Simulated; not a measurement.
# How the atoms of Ge vibrate

Ge, tetragonal, space group I4₁/amd (No. 141). The arrows show how the atoms move in two of the vibrations at the zone centre; half a period later all arrows turn round. Modes computed with r²SCAN by linear response, at the computed lattice constants.

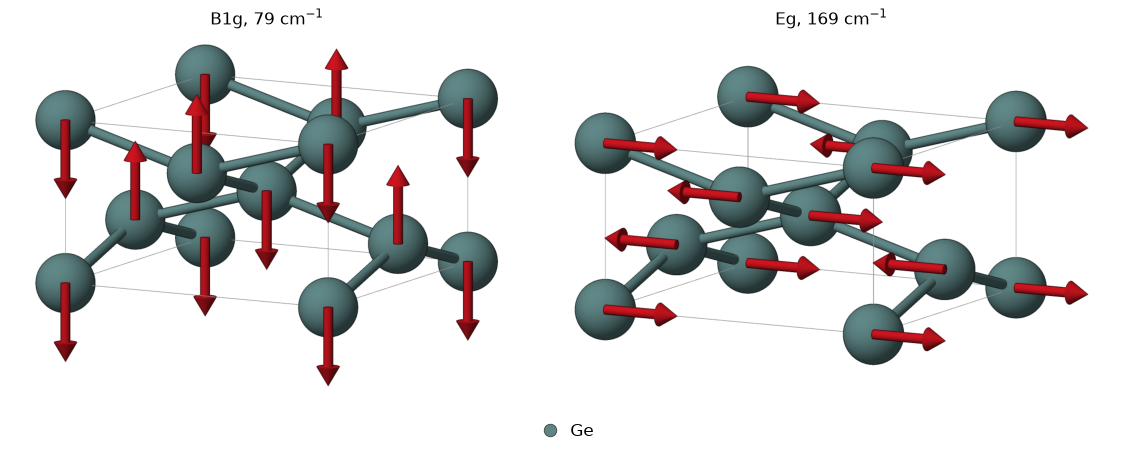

- The B1g mode at 79 cm⁻¹.
- The Eg mode at 169 cm⁻¹ is twofold, so the motion can also point elsewhere.

This is not the usual form of Ge, which has the space group Fd3̄m.

Measured cost: 6.7 min on 4 threads of Arm Neoverse V1, shared host (DFPT phonons, r2SCAN, Ge, 2 atoms, k-mesh 20×20×20, cutoff 500 eV).
